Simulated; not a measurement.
# Electron bands of RbNO₃

RbNO₃, trigonal, space group R32 (No. 155); a = 6.160 Å and c = 9.259 Å. The plot shows bands calculated with the LDA functional (a plane-wave cutoff of 1143 eV and 6 × 6 × 6 k-points). Dots are the computed points. Zero is the top of the valence band.

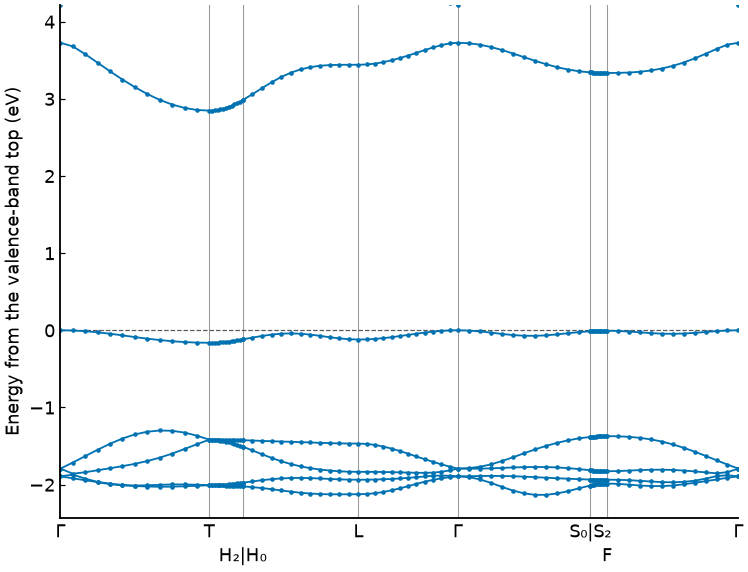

Along this path the valence-band top lies at Γ and the conduction-band bottom at T. The gap between them is 2.85 eV and indirect; the smallest vertical gap is 3.01 eV, at T. Another maximum, at F, lies only 6 meV lower. The uppermost valence band stands alone and spans 0.2 eV. A gap of 1.1 eV parts them from the next set. LDA as a rule gives too small a gap, so the measured one is probably larger. The structure is taken as given: this run doesn't tell whether it is the form that the compound takes at room conditions.

Measured cost: 1.8 min on 2 threads of Arm Neoverse V2, shared host (SCF, bands and DOS, LDA, RbNO3, 5 atoms, k-mesh 6×6×6, cutoff 1142.9 eV, dense mesh 10×10×10).
